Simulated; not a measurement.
# Geometry relaxation of W$_{18}$S$_{35}$O (part 1 of 4)

- system: W$_{18}$S$_{35}$O (defect cell, 54 atoms in the cell)
- method: DFT PBE, scalar-relativistic, plane waves, PAW, spin-polarised

The structure derives from a Materials Project entry. Figures and captions count atoms from 1; the log counts them from 0 in places.

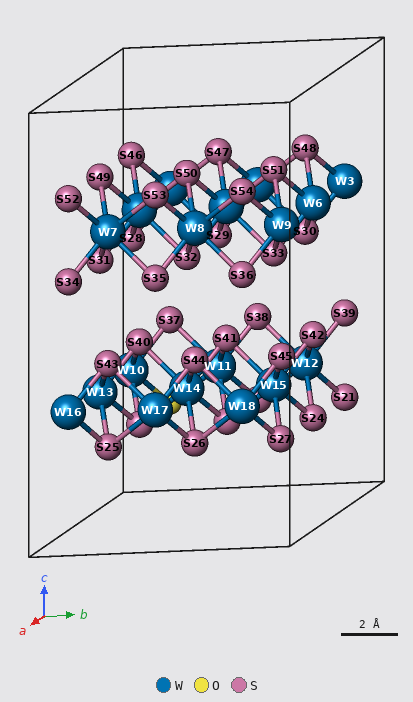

**Figure 1.** The structure as given in the input (ball-and-stick view of the cell of the calculation, with the vacuum cut short, seen slightly off an axis; atoms are numbered from 1 in the order of the input). An atom can appear more than once, as a periodic image.

## Input
```yaml
crystal:
  lattice:
    - [9.549626, 0.0, 0.0]
    - [-4.774813, 8.270218, 0.0]
    - [0.0, 0.0, 23.668763]
  atoms:
    - { symbol: W, position: [0.111111, 0.222222, 0.637318] }
    - { symbol: W, position: [0.111111, 0.555556, 0.637318] }
    - { symbol: W, position: [0.111111, 0.888889, 0.637318] }
    - { symbol: W, position: [0.444444, 0.222222, 0.637318] }
    - { symbol: W, position: [0.444444, 0.555556, 0.637318] }
    - { symbol: W, position: [0.444444, 0.888889, 0.637318] }
    - { symbol: W, position: [0.777778, 0.222222, 0.637318] }
    - { symbol: W, position: [0.777778, 0.555556, 0.637318] }
    - { symbol: W, position: [0.777778, 0.888889, 0.637318] }
    - { symbol: W, position: [0.2229766582, 0.1097792369, 0.3631663545], spin: 0.5 }
    - { symbol: W, position: [0.2169233381, 0.443337246, 0.3628783787], spin: 0.5 }
    - { symbol: W, position: [0.222222, 0.777778, 0.362682] }
    - { symbol: W, position: [0.555556, 0.111111, 0.362682] }
    - { symbol: W, position: [0.555556, 0.444444, 0.362682] }
    - { symbol: W, position: [0.555556, 0.777778, 0.362682] }
    - { symbol: W, position: [0.8836323774, 0.1089497322, 0.3645146622], spin: 0.5 }
    - { symbol: W, position: [0.888889, 0.444444, 0.362682] }
    - { symbol: W, position: [0.888889, 0.777778, 0.362682] }
    - { symbol: O, position: [0.1076335415, 0.2201296552, 0.2959808645], spin: 0.5 }
    - { symbol: S, position: [0.1121883058, 0.5572399424, 0.2972397687] }
    - { symbol: S, position: [0.1130247266, 0.8899539998, 0.2952130145] }
    - { symbol: S, position: [0.4436948503, 0.2233324368, 0.2980220026] }
    - { symbol: S, position: [0.4452385025, 0.5590401577, 0.2970911485] }
    - { symbol: S, position: [0.444444, 0.888889, 0.296816] }
    - { symbol: S, position: [0.7739395822, 0.2227033878, 0.2961517267] }
    - { symbol: S, position: [0.777778, 0.555556, 0.296816] }
    - { symbol: S, position: [0.7785003498, 0.8852945683, 0.2980764918] }
    - { symbol: S, position: [0.222222, 0.111111, 0.571442] }
    - { symbol: S, position: [0.222222, 0.444444, 0.571442] }
    - { symbol: S, position: [0.222222, 0.777778, 0.571442] }
    - { symbol: S, position: [0.555556, 0.111111, 0.571442] }
    - { symbol: S, position: [0.555556, 0.444444, 0.571442] }
    - { symbol: S, position: [0.555556, 0.777778, 0.571442] }
    - { symbol: S, position: [0.888889, 0.111111, 0.571442] }
    - { symbol: S, position: [0.888889, 0.444444, 0.571442] }
    - { symbol: S, position: [0.888889, 0.777778, 0.571442] }
    - { symbol: S, position: [0.1055023182, 0.2160185515, 0.4288323869] }
    - { symbol: S, position: [0.111111, 0.555556, 0.428558] }
    - { symbol: S, position: [0.111111, 0.888889, 0.428558] }
    - { symbol: S, position: [0.444444, 0.222222, 0.428558] }
    - { symbol: S, position: [0.444444, 0.555556, 0.428558] }
    - { symbol: S, position: [0.444444, 0.888889, 0.428558] }
    - { symbol: S, position: [0.777778, 0.222222, 0.428558] }
    - { symbol: S, position: [0.777778, 0.555556, 0.428558] }
    - { symbol: S, position: [0.777778, 0.888889, 0.428558] }
    - { symbol: S, position: [0.222222, 0.111111, 0.703184] }
    - { symbol: S, position: [0.222222, 0.444444, 0.703184] }
    - { symbol: S, position: [0.222222, 0.777778, 0.703184] }
    - { symbol: S, position: [0.555556, 0.111111, 0.703184] }
    - { symbol: S, position: [0.555556, 0.444444, 0.703184] }
    - { symbol: S, position: [0.555556, 0.777778, 0.703184] }
    - { symbol: S, position: [0.888889, 0.111111, 0.703184] }
    - { symbol: S, position: [0.888889, 0.444444, 0.703184] }
    - { symbol: S, position: [0.888889, 0.777778, 0.703184] }
magnetization:
  spin_polarized: true
basis:
  ecutwfc: 420
  fft_grid_basis: typed
kpoints:
  mp_grid: { grid: [3, 3, 1] }
hamiltonian:
  xc: pbe
  pseudopotentials: { kind: paw }
scf:
  occupations: { method: gaussian, width: 0.05 }
output:
  forces: true
  stress: false
  eigenvalues: false
  bader: false
  write_density: false
  volumetric_format: npy
  populations: true
relax:
  adjacent_minimum: "off"
  max_steps: 30
  f_tol: 0.05
```

Run on 8 threads of Arm Neoverse V2, 24 GiB of memory available, shared host.

Launched with:
```bash
dft run input.yaml --threads 8 --pin off --max-ram 16384MiB --backend cpu --events-out ev --progress --plain --runs-dir out
```

## Log
```
settings of this run that can trade accuracy for cost: output.eigenvalues: false. Do not mix this run's numbers with those of runs without the same settings; the input reference describes each key
Engine: dft, aarch64-unknown-linux-gnu
Pseudopotentials: kind: paw
Pseudopotential: W, paw, valence charge 14, recommended cutoff 420 eV (normal), W.paw
Pseudopotential: O, paw, valence charge 6, recommended cutoff 420 eV (normal), O.paw
Pseudopotential: S, paw, valence charge 6, recommended cutoff 420 eV (normal), S.paw
Functional definition: PBE
  parameter kappa = 0.804
  parameter beta = 0.06672455060314922
  exchange = pbe_x(kappa = kappa, mu = beta*pi^2/3)
  correlation = pbe_c(beta = beta)
Crystal: 54 atoms, lattice volume = 1869.299 Å³
Basis set: ecut = 420 eV, 36463 PW (Γ), exchange–correlation on 128×128×320 points (8 copies of the dense FFT grid, shifted against one another)
Bands: 289, of which v1, the nominal top of the filled ones, is band 234 counted from 1 (233 counted from 0)
Symmetry: 1 space group operations
Space group: P1 (ITA 1), of the structure as read, at distance tolerance 1.2e-4 Å
Magnetic group: BNS 1.1 (UNI 1), of the structure as read, at distance tolerance 1.2e-4 Å
k-points: 5 of 9 (time reversal used)
Non-local potential: W, projectors of the file, l = 0: 3, l = 1: 2, l = 2: 2, l = 3: 1
Non-local potential: O, projectors of the file, l = 0: 2, l = 1: 2, l = 2: 1
Non-local potential: S, projectors of the file, l = 0: 2, l = 1: 2, l = 2: 2
PAW form: soft (Blöchl's): semilocal exchange-correlation on the pseudo side does not see the compensation charge
PAW one-centre angular grid: W, 590 points (default); XC on 64 Gauss nodes
PAW one-centre angular grid: O, 110 points (default); XC on 64 Gauss nodes
PAW one-centre angular grid: S, 110 points (default); XC on 64 Gauss nodes
Starting moments: Σ|m| = 2 μB on 4 of 54 sites
Initial wavefunctions: pseudopotential atomic-orbital guess
Functional: x = pbe(κ = 0.804, μ = 0.2195149727645171), c = pbe(β = 0.06672455060314922)
SCF iter   1: F=—  HF=-219114.071721 eV  |F-HF|=—  |Δ(HF+E_count)|=         —  Δρ=1.80e-2 (↑1.78e-2 ↓1.80e-2)  dr2=2.55e1  dr2_m=2.01e-1  M=0.000 μB ∫|m|=1.056 μB  β_m=0.30  ethr=3.10e-3  ⟨swp⟩=7.3  Hψ=13124  notcnv=0
Mixer restart at iter 1: flushing history
preconditioner: auto → Resta (q_TF=auto, 2.166 Å⁻¹)  ε∞=4.2  [insulator: Δε(μ)=1.192 eV  Ē_g=8.687 eV  σ=0.050 eV  W_gap=1.00  n_scr=334 (ndim 8)  ℏωp=15.5 eV  f_vac=0.452  D(μ)=0.00/eV (n_scr^D=0)  ε∞_Penn≈4.2  vacuum switching on, ρ_ref=5.5e-3 e/Å³]
spin=Collinear: Resta preconditioning applied to the charge; magnetization (m = ρ↑ − ρ↓) channel mixes plain (no charge-response kernel on spin).
SCF iter   2: F=—  HF=-219109.977183 eV  |F-HF|=—  |Δ(HF+E_count)|=    4.09e0  Δρ=1.12e-2 (↑1.12e-2 ↓1.12e-2)  dr2=9.73e0  dr2_m=1.15e-1  M=0.000 μB ∫|m|=0.896 μB  β_m=0.49  ethr=3.10e-3  ⟨swp⟩=2.0  Hψ=5009  notcnv=0  defer=491
SCF iter   3: F=—  HF=-219108.088799 eV  |F-HF|=—  |Δ(HF+E_count)|=    1.89e0  Δρ=4.27e-3 (↑4.20e-3 ↓4.27e-3)  dr2=1.21e0  dr2_m=2.41e-2  M=0.000 μB ∫|m|=0.539 μB  β_m=0.54  ethr=2.08e-3  ⟨swp⟩=3.0  Hψ=4601  notcnv=0  defer=491
SCF iter   4: F=—  HF=-219108.042416 eV  |F-HF|=—  |Δ(HF+E_count)|=   4.64e-2  Δρ=1.51e-3 (↑1.51e-3 ↓1.31e-3)  dr2=1.55e-1  dr2_m=4.87e-3  M=0.000 μB ∫|m|=0.326 μB  β_m=0.62  ethr=2.59e-4  ⟨swp⟩=3.0  Hψ=4472  notcnv=0  defer=494
SCF iter   5: F=—  HF=-219108.058747 eV  |F-HF|=—  |Δ(HF+E_count)|=         —  Δρ=5.75e-4 (↑5.07e-4 ↓5.75e-4)  dr2=3.09e-2  dr2_m=1.76e-3  M=0.000 μB ∫|m|=0.120 μB  β_m=0.62  ethr=3.30e-5  ⟨swp⟩=2.0  Hψ=4605  notcnv=0  defer=494
SCF iter   6: F=—  HF=-219108.063537 eV  |F-HF|=—  |Δ(HF+E_count)|=   4.79e-3  Δρ=3.05e-4 (↑3.05e-4 ↓2.64e-4)  dr2=1.13e-2  dr2_m=3.26e-4  M=0.000 μB ∫|m|=0.064 μB  β_m=0.64  ethr=6.61e-6  ⟨swp⟩=2.0  Hψ=4332  notcnv=0  defer=494
SCF iter   7: F=—  HF=-219108.064582 eV  |F-HF|=—  |Δ(HF+E_count)|=   1.04e-3  Δρ=1.72e-4 (↑1.72e-4 ↓1.72e-4)  dr2=4.12e-3  dr2_m=1.36e-4  M=0.000 μB ∫|m|=0.043 μB  β_m=0.71  ethr=2.42e-6  ⟨swp⟩=2.2  Hψ=4033  notcnv=0  defer=494
SCF iter   8: F=—  HF=-219108.065387 eV  |F-HF|=—  |Δ(HF+E_count)|=   8.05e-4  Δρ=1.25e-4 (↑1.14e-4 ↓1.25e-4)  dr2=2.43e-3  dr2_m=3.79e-5  M=0.000 μB ∫|m|=0.021 μB  β_m=0.55  ethr=8.80e-7  ⟨swp⟩=2.0  Hψ=4358  notcnv=0  defer=494
SCF iter   9: F=—  HF=-219108.065270 eV  |F-HF|=—  |Δ(HF+E_count)|=   1.17e-4  Δρ=2.97e-5 (↑2.78e-5 ↓2.97e-5)  dr2=9.90e-5  dr2_m=2.31e-6  M=0.000 μB ∫|m|=0.007 μB  β_m=0.71  ethr=5.20e-7  ⟨swp⟩=2.0  Hψ=4068  notcnv=0  defer=494
SCF iter  10: F=—  HF=-219108.065316 eV  |F-HF|=—  |Δ(HF+E_count)|=   4.54e-5  Δρ=9.82e-6 (↑8.03e-6 ↓9.82e-6)  dr2=1.13e-5  dr2_m=9.08e-8  M=0.000 μB ∫|m|=0.002 μB  β_m=0.76  ethr=2.12e-8  ⟨swp⟩=2.1  Hψ=4511  notcnv=0  defer=494
SCF iter  11: F=-219108.065314 eV  HF=-219108.065319 eV  |F-HF|=4.76e-6  |Δ(HF+E_count)|=   3.38e-6  Δρ=5.94e-6 (↑5.94e-6 ↓5.26e-6)  dr2=6.04e-6  dr2_m=1.28e-8  M=0.000 μB ∫|m|=0.000 μB  ethr=2.41e-9  ⟨swp⟩=1.5  Hψ=7581  notcnv=0
WARN: the starting moments were not kept: the SCF closed with an absolute magnetisation of 4.4e-4 μB, where they sum to 2 μB in size (4 sites). That is at most 0.1 of that sum. Measured as dr2_m measures the in/out step, that magnetisation stands 6.1e-9 eV from none, at or under the dr2_threshold of 6.3e-5 eV: it is no larger than a step whose dr2_m would equal this threshold. The system may hold no moment; this SCF shows only that its start led to no more than that. To try another start: raise the starting moments (crystal.atoms[].spin, magnetization.per_species, magnetization.initial_magnetization, or on a non-collinear deck that types none of these the spinor_matrix: blocks that start its atoms; where the total moment is fixed, keep their sum and leave initial_magnetization as it is; typed ones take the place of any that the run laid by itself, positive ones on a crystal's lanthanoids without a Hubbard term where scf.initial_density.shell_occupations: [] is typed) or, if the notice of its spin-set hold's release reads "site moments contracting" or "site moments show no strong build", lengthen the hold (scf.mixing.spin_hold: { on: { confirm: 4 } }). Each may lead to a state that holds a moment. A second SCF, from the converged charge density, with the starting moments and any scf.initial_density.shell_occupations laid on it anew, would have followed, and was not run: the deck does not ask for one (magnetization.retry_lost_moments is false, the default). To let it run, set magnetization.retry_lost_moments: true and run the deck again, where that key's refused combinations let it; where memory then withholds it, that run's warning says so.
SCF 1 converged in 11 iterations: F = -219108.065314 eV  dr2 = 6.04e-6
  greatest PAW one-centre occupation: 1.000 electrons in one spin orbital (limit 2), on the W atom at site 10 (counted from 0), in its partial waves of l = 0
relax step   1: F+E_penalty+E_count = -219108.06531420 eV  Δ(F+E_penalty+E_count) = +0.000e0 eV  max|allowed force component| = 4.638e0 eV/Å  Δτ_max = 0.0000 Å  (11 SCF iters, dr2 threshold 6.25e-5 eV, accepted)
Initial density: handed on by an earlier stage of this run
Starting moments: Σ|m| = 2 μB on 4 of 54 sites; this step starts from the density that it was given
Initial wavefunctions: those handed on with the density
iter 1 solved again at ethr=3.12e-5 eV; its pass at ethr=3.10e-3 eV (dr2=1.46e-1 eV) is discarded
SCF iter   1: F=—  HF=-219109.337158 eV  |F-HF|=—  |Δ(HF+E_count)|=         —  Δρ=2.41e-3 (↑2.26e-3 ↓2.41e-3)  dr2=1.51e-1  dr2_m=3.07e-2  M=0.000 μB ∫|m|=0.048 μB  β_m=0.65  ethr=3.12e-5  ⟨swp⟩=2.0  Hψ=10394  notcnv=0  defer=471
preconditioner: auto → Resta (q_TF=auto, 2.166 Å⁻¹)  ε∞=4.4  [insulator: Δε(μ)=1.466 eV  Ē_g=8.357 eV  σ=0.050 eV  W_gap=1.00  n_scr=334 (ndim 8)  ℏωp=15.5 eV  f_vac=0.460  D(μ)=0.00/eV (n_scr^D=0)  ε∞_Penn≈4.4  vacuum switching on, ρ_ref=5.1e-3 e/Å³]
spin=Collinear: Resta preconditioning applied to the charge; magnetization (m = ρ↑ − ρ↓) channel mixes plain (no charge-response kernel on spin).
SCF iter   2: F=—  HF=-219109.378063 eV  |F-HF|=—  |Δ(HF+E_count)|=   4.09e-2  Δρ=8.37e-4 (↑8.37e-4 ↓8.28e-4)  dr2=2.44e-2  dr2_m=5.65e-3  M=0.000 μB ∫|m|=0.023 μB  β_m=0.61  ethr=3.12e-5  ⟨swp⟩=2.0  Hψ=4585  notcnv=0  defer=471
SCF iter   3: F=—  HF=-219109.386764 eV  |F-HF|=—  |Δ(HF+E_count)|=   8.70e-3  Δρ=3.60e-4 (↑3.35e-4 ↓3.60e-4)  dr2=1.61e-2  dr2_m=4.57e-4  M=0.000 μB ∫|m|=0.008 μB  β_m=0.54  ethr=5.21e-6  ⟨swp⟩=2.5  Hψ=4516  notcnv=0  defer=471
SCF iter   4: F=—  HF=-219109.388575 eV  |F-HF|=—  |Δ(HF+E_count)|=   1.81e-3  Δρ=1.18e-4 (↑1.18e-4 ↓1.15e-4)  dr2=1.03e-3  dr2_m=4.71e-5  M=0.000 μB ∫|m|=0.004 μB  β_m=0.63  ethr=3.44e-6  ⟨swp⟩=2.0  Hψ=4510  notcnv=0  defer=471
SCF iter   5: F=—  HF=-219109.389295 eV  |F-HF|=—  |Δ(HF+E_count)|=   7.20e-4  Δρ=6.90e-5 (↑6.90e-5 ↓6.21e-5)  dr2=5.01e-4  dr2_m=4.46e-6  M=0.000 μB ∫|m|=0.002 μB  β_m=0.64  ethr=2.21e-7  ⟨swp⟩=2.9  Hψ=5053  notcnv=0  defer=471
SCF iter   6: F=—  HF=-219109.389403 eV  |F-HF|=—  |Δ(HF+E_count)|=   1.08e-4  Δρ=3.08e-5 (↑3.08e-5 ↓2.63e-5)  dr2=6.76e-5  dr2_m=8.36e-7  M=0.000 μB ∫|m|=0.001 μB  β_m=0.70  ethr=1.07e-7  ⟨swp⟩=2.0  Hψ=4550  notcnv=0  defer=471
SCF iter   7: F=-219109.389380 eV  HF=-219109.389446 eV  |F-HF|=6.62e-5  |Δ(HF+E_count)|=   4.29e-5  Δρ=2.11e-5 (↑1.87e-5 ↓2.11e-5)  dr2=7.56e-5  dr2_m=1.58e-7  M=0.000 μB ∫|m|=0.001 μB  ethr=1.45e-8  ⟨swp⟩=2.2  Hψ=9925  notcnv=0
the starting moments were not kept: the SCF closed with an absolute magnetisation of 5.2e-4 μB, where they sum to 2 μB in size (4 sites). That is at most 0.1 of that sum. Measured as dr2_m measures the in/out step, that magnetisation stands 3.5e-8 eV from none, at or under the dr2_threshold of 1.0e-4 eV: it is no larger than a step whose dr2_m would equal this threshold.
SCF 2 converged in 7 iterations: F = -219109.389380 eV  dr2 = 7.56e-5
[... from here on the iterations of each SCF are left out, up to the last one ...]
relax step   2: F+E_penalty+E_count = -219109.38937967 eV  Δ(F+E_penalty+E_count) = -1.324e0 eV  max|allowed force component| = 3.159e0 eV/Å  Δτ_max = 0.1950 Å  (7 SCF iters, dr2 threshold 1.00e-4 eV, accepted)
preconditioner: auto → Resta (q_TF=auto, 2.166 Å⁻¹)  ε∞=4.4  [insulator: Δε(μ)=1.416 eV  Ē_g=8.377 eV  σ=0.050 eV  W_gap=1.00  n_scr=334 (ndim 8)  ℏωp=15.5 eV  f_vac=0.460  D(μ)=0.00/eV (n_scr^D=0)  ε∞_Penn≈4.4  vacuum switching on, ρ_ref=5.1e-3 e/Å³]
spin=Collinear: Resta preconditioning applied to the charge; magnetization (m = ρ↑ − ρ↓) channel mixes plain (no charge-response kernel on spin).
the starting moments were not kept: the SCF closed with an absolute magnetisation of 5.1e-4 μB, where they sum to 2 μB in size (4 sites). That is at most 0.1 of that sum. Measured as dr2_m measures the in/out step, that magnetisation stands 2.7e-8 eV from none, at or under the dr2_threshold of 1.0e-4 eV: it is no larger than a step whose dr2_m would equal this threshold.
SCF 3 converged in 7 iterations: F = -219109.907910 eV  dr2 = 9.57e-5
relax step   3: F+E_penalty+E_count = -219109.90791019 eV  Δ(F+E_penalty+E_count) = -5.185e-1 eV  max|allowed force component| = 6.561e-1 eV/Å  Δτ_max = 0.1949 Å  (7 SCF iters, dr2 threshold 1.00e-4 eV, accepted)
preconditioner: auto → Resta (q_TF=auto, 2.166 Å⁻¹)  ε∞=4.4  [insulator: Δε(μ)=1.483 eV  Ē_g=8.363 eV  σ=0.050 eV  W_gap=1.00  n_scr=334 (ndim 8)  ℏωp=15.5 eV  f_vac=0.453  D(μ)=0.00/eV (n_scr^D=0)  ε∞_Penn≈4.4  vacuum switching on, ρ_ref=5.1e-3 e/Å³]
spin=Collinear: Resta preconditioning applied to the charge; magnetization (m = ρ↑ − ρ↓) channel mixes plain (no charge-response kernel on spin).
the starting moments were not kept: the SCF closed with an absolute magnetisation of 3.7e-5 μB, where they sum to 2 μB in size (4 sites). That is at most 0.1 of that sum. Measured as dr2_m measures the in/out step, that magnetisation stands 3.2e-11 eV from none, at or under the dr2_threshold of 2.7e-5 eV: it is no larger than a step whose dr2_m would equal this threshold.
SCF 4 converged in 9 iterations: F = -219110.095746 eV  dr2 = 2.38e-6
relax step   4: F+E_penalty+E_count = -219110.09574625 eV  Δ(F+E_penalty+E_count) = -1.878e-1 eV  max|allowed force component| = 2.830e-1 eV/Å  Δτ_max = 0.1947 Å  (9 SCF iters, dr2 threshold 2.69e-5 eV, accepted)
preconditioner: auto → Resta (q_TF=auto, 2.166 Å⁻¹)  ε∞=4.4  [insulator: Δε(μ)=1.513 eV  Ē_g=8.347 eV  σ=0.050 eV  W_gap=1.00  n_scr=334 (ndim 8)  ℏωp=15.5 eV  f_vac=0.456  D(μ)=0.00/eV (n_scr^D=0)  ε∞_Penn≈4.4  vacuum switching on, ρ_ref=5.1e-3 e/Å³]
spin=Collinear: Resta preconditioning applied to the charge; magnetization (m = ρ↑ − ρ↓) channel mixes plain (no charge-response kernel on spin).
the starting moments were not kept: the SCF closed with an absolute magnetisation of 9.4e-5 μB, where they sum to 2 μB in size (4 sites). That is at most 0.1 of that sum. Measured as dr2_m measures the in/out step, that magnetisation stands 6.8e-11 eV from none, at or under the dr2_threshold of 5.0e-6 eV: it is no larger than a step whose dr2_m would equal this threshold.
SCF 5 converged in 9 iterations: F = -219110.122982 eV  dr2 = 3.25e-6
relax step   5: F+E_penalty+E_count = -219110.12298233 eV  Δ(F+E_penalty+E_count) = -2.724e-2 eV  max|allowed force component| = 1.755e-1 eV/Å  Δτ_max = 0.1092 Å  (9 SCF iters, dr2 threshold 5.01e-6 eV, accepted)
preconditioner: auto → Resta (q_TF=auto, 2.166 Å⁻¹)  ε∞=4.4  [insulator: Δε(μ)=1.538 eV  Ē_g=8.360 eV  σ=0.050 eV  W_gap=1.00  n_scr=334 (ndim 8)  ℏωp=15.5 eV  f_vac=0.459  D(μ)=0.00/eV (n_scr^D=0)  ε∞_Penn≈4.4  vacuum switching on, ρ_ref=5.1e-3 e/Å³]
spin=Collinear: Resta preconditioning applied to the charge; magnetization (m = ρ↑ − ρ↓) channel mixes plain (no charge-response kernel on spin).
the starting moments were not kept: the SCF closed with an absolute magnetisation of 6.3e-5 μB, where they sum to 2 μB in size (4 sites). That is at most 0.1 of that sum. Measured as dr2_m measures the in/out step, that magnetisation stands 4.3e-11 eV from none, at or under the dr2_threshold of 5.7e-6 eV: it is no larger than a step whose dr2_m would equal this threshold.
SCF 6 converged in 9 iterations: F = -219110.138207 eV  dr2 = 7.98e-7
```
